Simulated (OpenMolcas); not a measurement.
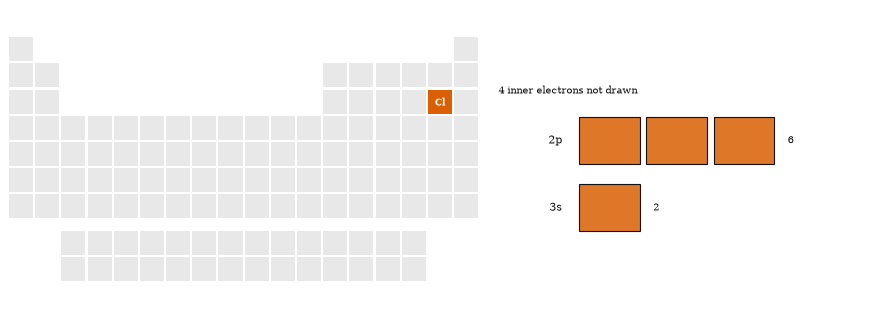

**Figure 1.** Left, the place of chlorine in the periodic table; right, the outer shells of the leading configuration of the lowest level: a box for each of the 2l + 1 orbitals, shaded by the share of the shell that is filled, with the electron count at the right.

# Run report: Cl⁵⁺, multiconfigurational calculation

Cl⁵⁺. Computed at this level: state-averaged MS-RASPT2, IPEA shift 0.5, imaginary shift 0.1 hartree, closed shells 2s 2p correlated, active space 2 electrons in the shells 3s 3p 3d; RAS3 3d with at most 2 electrons, basis ANO-RCC, DKH2 scalar Hamiltonian, spin-orbit coupling by RASSI with atomic mean-field integrals (OpenMolcas).

Results in brief:

```tsv
quantity	value
outcome	converged
lowest level	3s² ¹S₀
first excited level	3s 3p ³P°₀, 98,303 cm⁻¹
energy of the lowest spin-free term	−454.03572 hartree
energy of the lowest spin-orbit level	−454.03572 hartree
CASPT2 correlation energy	−0.1618 hartree
largest spread among components of a term	17.0 cm⁻¹
lowest reference weight	0.990
hardware	1 CPU thread, shared host
wall time	16 s
```

Notes:

To bear in mind: extra active shells serve correlation only, their own levels not computed; only configurations of the active space are included.

Input:
```
&GATEWAY
Coord
1

Cl 0.0 0.0 0.0
Basis=ANO-RCC
Group=XYZ
NoMove
AngMom=0.0 0.0 0.0
AMFI
&SEWARD
&RASSCF
FileOrb=start.orb
Symmetry=1
Spin=3
nActEl=2 0 0
Inactive=2 3
Ras2=1 3
CIRoot=3 3 1
SDav=3
CIMx=300
Iter=120 100
PrWF=0.3
OrbListing=Nothing
MaxOrb=0
Atom
>>> COPY $Project.JobIph JOBPRE
&RASSCF
FileOrb=start.orb
Symmetry=1
Spin=3
nActEl=2 0 2
Inactive=2 3
Ras2=1 3
Ras3=5 0
CIRoot=3 3 1
SDav=18
CIMx=300
Iter=120 100
PrWF=0.3
OrbListing=Nothing
MaxOrb=0
Thrs=2.0e-7 1.0e-1 5.0e-4
Atom
>>> COPY $Project.JobIph JOB001
&RASSCF
FileOrb=start.orb
Symmetry=1
Spin=1
nActEl=2 0 2
Inactive=2 3
Ras2=1 3
Ras3=5 0
CIRoot=7 7 1
SDav=27
CIMx=300
Iter=120 100
PrWF=0.3
OrbListing=Nothing
MaxOrb=0
Thrs=2.0e-7 1.0e-1 5.0e-4
Atom
>>> COPY $Project.JobIph JOB002
&RASSCF
FileOrb=start.orb
Symmetry=2
Spin=3
nActEl=2 0 2
Inactive=2 3
Ras2=1 3
Ras3=5 0
CIRoot=3 3 1
SDav=18
CIMx=300
Iter=120 100
PrWF=0.3
OrbListing=Nothing
MaxOrb=0
Thrs=2.0e-7 1.0e-1 5.0e-4
Atom
>>> COPY $Project.JobIph JOB003
&RASSCF
FileOrb=start.orb
Symmetry=2
Spin=1
nActEl=2 0 2
Inactive=2 3
Ras2=1 3
Ras3=5 0
CIRoot=3 3 1
SDav=18
CIMx=300
Iter=120 100
PrWF=0.3
OrbListing=Nothing
MaxOrb=0
Thrs=2.0e-7 1.0e-1 5.0e-4
Atom
>>> COPY $Project.JobIph JOB004
&RASSI
NrOfJobIphs=4 3 7 3 3
1 2 3
1 2 3 4 5 6 7
1 2 3
1 2 3
IphNames
JOB001
JOB002
JOB003
JOB004
EJob
SpinOrbit
DIPRint=1.0
SOCoupling=1000.0
Subsets=2
MEES
Property=10
'ANGMOM' 1 'ANGMOM' 2 'ANGMOM' 3 'MLTPL  1' 1 'MLTPL  1' 2 'MLTPL  1' 3
'AMFI' 1 'AMFI' 2 'AMFI' 3 'MLTPL  2' 6
SOProperty=3
'ANGMOM' 1 'ANGMOM' 2 'ANGMOM' 3
>>> COPY JOB001 $Project.JobIph
&CASPT2
Multistate=3 1 2 3
Frozen=1 0
IPEA=0.5
Imaginary=0.1
MaxIter=60
WThr=0.0 0.3 0.05
PrWF=0.5
NoMix
>>> COPY JOB002 $Project.JobIph
&CASPT2
Multistate=7 1 2 3 4 5 6 7
Frozen=1 0
IPEA=0.5
Imaginary=0.1
MaxIter=60
WThr=0.0 0.3 0.05
PrWF=0.5
NoMix
>>> COPY JOB003 $Project.JobIph
&CASPT2
Multistate=3 1 2 3
Frozen=1 0
IPEA=0.5
Imaginary=0.1
MaxIter=60
WThr=0.0 0.3 0.05
PrWF=0.5
NoMix
>>> COPY JOB004 $Project.JobIph
&CASPT2
Multistate=3 1 2 3
Frozen=1 0
IPEA=0.5
Imaginary=0.1
MaxIter=60
WThr=0.0 0.3 0.05
PrWF=0.5
NoMix
```

The file start.orb holds starting orbitals from an earlier step. A driver script formed the levels outside the program, from RASSI's spin-orbit matrix and the CASPT2 energies (for multi-state variants, the effective Hamiltonian), averaged over the components of each term or state. The log and the time are those of the CASPT2 step.

Output (extracts):
```
--- CASPT2 ---
Orbital specifications:
      -----------------------

      Symmetry species                           1   2
                                                ag  au
      Frozen orbitals                            1   0
      Inactive orbitals                          1   3
      Active orbitals                            6   3
      Secondary orbitals                        43  43
      Deleted orbitals                           0   0
      Number of basis functions                 51  49
Type of calculation                        MS-CASPT2
      Fock operator                              state-specific
      IPEA shift                                 0.50
      Real shift                                 0.00
      Imaginary shift                            0.10
      The input orbitals will be transformed to quasi-canonical
Reference energy:        -452.8003213570
      E2 (Non-variational):      -0.1563278522
      Shift correction:          -0.0000029097
      E2 (Variational):          -0.1563307619
      Total energy:            -452.9566521189
      Residual norm:              0.0000001529
      Reference weight:           0.99415
      Contributions to the CASPT2 correlation energy
      Active & Virtual Only:         -0.0014108228
      One Inactive Excited:          -0.0282507362
      Two Inactive Excited:          -0.1266662933
Reference energy:        -452.8003213570
      E2 (Non-variational):      -0.1563278500
      Shift correction:          -0.0000029097
      E2 (Variational):          -0.1563307597
      Total energy:            -452.9566521167
      Residual norm:              0.0000001529
      Reference weight:           0.99415
      Contributions to the CASPT2 correlation energy
      Active & Virtual Only:         -0.0014108228
      One Inactive Excited:          -0.0282507339
      Two Inactive Excited:          -0.1266662933
::    CASPT2 Root  1     Total energy:   -452.95665212
::    CASPT2 Root  2     Total energy:   -452.95665212
::    CASPT2 Root  3     Total energy:   -452.95665212
::    MS-CASPT2 Root  1     Total energy:   -452.95665212
::    MS-CASPT2 Root  2     Total energy:   -452.95665212
::    MS-CASPT2 Root  3     Total energy:   -452.95665212
--- CASPT2 ---
Orbital specifications:
      -----------------------

      Symmetry species                           1   2
                                                ag  au
      Frozen orbitals                            1   0
      Inactive orbitals                          1   3
      Active orbitals                            6   3
      Secondary orbitals                        43  43
      Deleted orbitals                           0   0
      Number of basis functions                 51  49
Type of calculation                        MS-CASPT2
      Fock operator                              state-specific
      IPEA shift                                 0.50
      Real shift                                 0.00
      Imaginary shift                            0.10
      The input orbitals will be transformed to quasi-canonical
Reference energy:        -453.8738852076
      E2 (Non-variational):      -0.1615920612
      Shift correction:          -0.0000041583
      E2 (Variational):          -0.1615962195
      Total energy:            -454.0354814271
      Residual norm:              0.0000001971
      Reference weight:           0.99357
      Contributions to the CASPT2 correlation energy
      Active & Virtual Only:         -0.0039051990
      One Inactive Excited:          -0.0291129943
      Two Inactive Excited:          -0.1285738679
Reference energy:        -452.8338207837
      E2 (Non-variational):      -0.1516677723
      Shift correction:          -0.0000033338
      E2 (Variational):          -0.1516711061
      Total energy:            -452.9854918897
      Residual norm:              0.0000003815
      Reference weight:           0.99441
      Contributions to the CASPT2 correlation energy
      Active & Virtual Only:         -0.0012998229
      One Inactive Excited:          -0.0225586687
      Two Inactive Excited:          -0.1278092806
::    CASPT2 Root  1     Total energy:   -454.03548143
::    CASPT2 Root  2     Total energy:   -452.98549189
::    CASPT2 Root  3     Total energy:   -452.98548656
::    CASPT2 Root  4     Total energy:   -452.98548295
::    CASPT2 Root  5     Total energy:   -452.98548330
::    CASPT2 Root  6     Total energy:   -452.98548203
::    CASPT2 Root  7     Total energy:   -452.77435942
::    MS-CASPT2 Root  1     Total energy:   -454.03572095
::    MS-CASPT2 Root  2     Total energy:   -452.98552460
::    MS-CASPT2 Root  3     Total energy:   -452.98550640
::    MS-CASPT2 Root  4     Total energy:   -452.98548777
::    MS-CASPT2 Root  5     Total energy:   -452.98546081
::    MS-CASPT2 Root  6     Total energy:   -452.98544718
::    MS-CASPT2 Root  7     Total energy:   -452.77411986
--- CASPT2 ---
Orbital specifications:
      -----------------------

      Symmetry species                           1   2
                                                ag  au
      Frozen orbitals                            1   0
      Inactive orbitals                          1   3
      Active orbitals                            6   3
      Secondary orbitals                        43  43
      Deleted orbitals                           0   0
      Number of basis functions                 51  49
Type of calculation                        MS-CASPT2
      Fock operator                              state-specific
      IPEA shift                                 0.50
      Real shift                                 0.00
      Imaginary shift                            0.10
      The input orbitals will be transformed to quasi-canonical
Reference energy:        -453.4296708369
      E2 (Non-variational):      -0.1533925752
      Shift correction:          -0.0000026777
      E2 (Variational):          -0.1533952529
      Total energy:            -453.5830660897
      Residual norm:              0.0000000691
      Reference weight:           0.99443
      Contributions to the CASPT2 correlation energy
      Active & Virtual Only:         -0.0010244054
      One Inactive Excited:          -0.0247634477
      Two Inactive Excited:          -0.1276047222
Reference energy:        -453.4296708369
      E2 (Non-variational):      -0.1533924948
      Shift correction:          -0.0000026777
      E2 (Variational):          -0.1533951725
      Total energy:            -453.5830660094
      Residual norm:              0.0000000691
      Reference weight:           0.99443
      Contributions to the CASPT2 correlation energy
      Active & Virtual Only:         -0.0010244053
      One Inactive Excited:          -0.0247633673
      Two Inactive Excited:          -0.1276047221
::    CASPT2 Root  1     Total energy:   -453.58306609
::    CASPT2 Root  2     Total energy:   -453.58306601
::    CASPT2 Root  3     Total energy:   -453.58306578
::    MS-CASPT2 Root  1     Total energy:   -453.58306609
::    MS-CASPT2 Root  2     Total energy:   -453.58306601
::    MS-CASPT2 Root  3     Total energy:   -453.58306578
--- CASPT2 ---
Orbital specifications:
      -----------------------

      Symmetry species                           1   2
                                                ag  au
      Frozen orbitals                            1   0
      Inactive orbitals                          1   3
      Active orbitals                            6   3
      Secondary orbitals                        43  43
      Deleted orbitals                           0   0
      Number of basis functions                 51  49
Type of calculation                        MS-CASPT2
      Fock operator                              state-specific
      IPEA shift                                 0.50
      Real shift                                 0.00
      Imaginary shift                            0.10
      The input orbitals will be transformed to quasi-canonical
Reference energy:        -453.1848505469
      E2 (Non-variational):      -0.1692888182
      Shift correction:          -0.0000061588
      E2 (Variational):          -0.1692949770
      Total energy:            -453.3541455238
      Residual norm:              0.0000001354
      Reference weight:           0.99249
      Contributions to the CASPT2 correlation energy
      Active & Virtual Only:         -0.0077240458
      One Inactive Excited:          -0.0334373015
      Two Inactive Excited:          -0.1281274709
Reference energy:        -453.1848505469
      E2 (Non-variational):      -0.1692888115
      Shift correction:          -0.0000061588
      E2 (Variational):          -0.1692949702
      Total energy:            -453.3541455171
      Residual norm:              0.0000001354
      Reference weight:           0.99249
      Contributions to the CASPT2 correlation energy
      Active & Virtual Only:         -0.0077240481
      One Inactive Excited:          -0.0334372925
      Two Inactive Excited:          -0.1281274709
::    CASPT2 Root  1     Total energy:   -453.35414552
::    CASPT2 Root  2     Total energy:   -453.35414552
::    CASPT2 Root  3     Total energy:   -453.35414551
::    MS-CASPT2 Root  1     Total energy:   -453.35414552
::    MS-CASPT2 Root  2     Total energy:   -453.35414552
::    MS-CASPT2 Root  3     Total energy:   -453.35414551
```

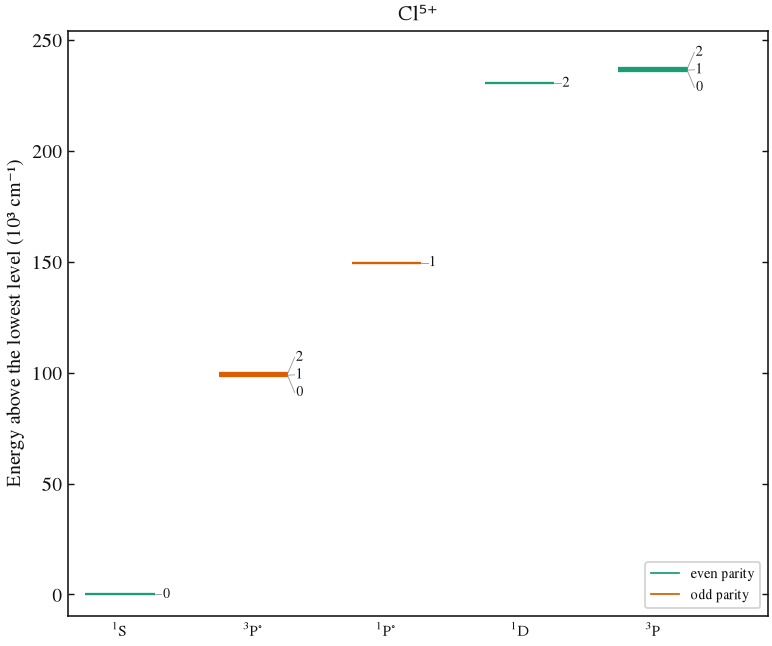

**Figure 2.** Level diagram of Cl⁵⁺ (chlorine, Z = 17). The lowest level is 3s² ¹S₀. The first excited level, 3s 3p ³P°₀, lies at 98,300 cm⁻¹. It is also the lowest level of opposite parity. The leading LS term holds 100 % of a level on average.

| Configuration | Level | E (cm⁻¹) | LS purity (%) |
| --- | --- | --- | --- |
| 3s² | ¹S₀ | 0 | 100 |
| 3s 3p | ³P°₀ | 98,300 | 100 |
| 3s 3p | ³P°₁ | 98,810 | 100 |
| 3s 3p | ³P°₂ | 99,870 | 100 |
| 3s 3p | ¹P°₁ | 149,600 | 100 |
| 3p² | ¹D₂ | 230,400 | 99 |
| 3p² | ³P₀ | 235,700 | 100 |
| 3p² | ³P₁ | 236,300 | 100 |
| 3p² | ³P₂ | 237,400 | 99 |
